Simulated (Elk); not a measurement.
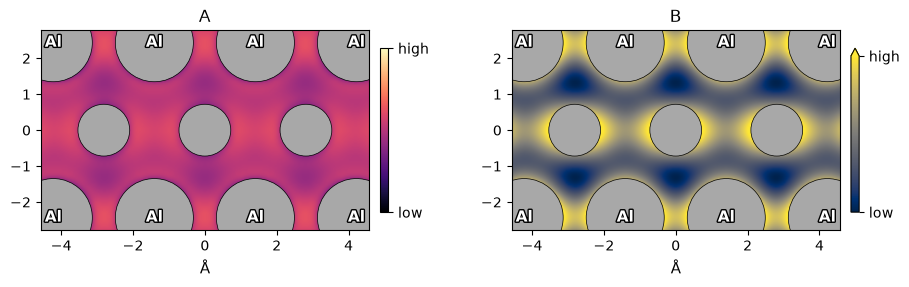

Al: 2 fields on the (100) plane of the conventional cell, with unlabelled colour scales. Grey discs cover the atomic cores.

Space group P6₃/mmc; a structure from a database of computed crystals, not necessarily the ambient phase.

All numbers below come from Elk 11.2.3 (patched build), Kohn-Sham DFT of a periodic cell, PBEsol, APW+lo converged.

Q: Which field does each panel show? The fields are: electron density and electron localisation function.

A: Panel A: electron localisation function. Panel B: electron density. From the grid: Al–Al (2.81 Å): ρ is about 0.21 e/Å³ halfway; the ELF peaks at about 0.60 between the atoms.

Cost: the PBEsol single point behind this (2 atoms in its input) took 88 s of wall time on 2 threads of Arm Neoverse V2. Launch command: `OMP_NUM_THREADS=2 elk`. The host was shared with other jobs.
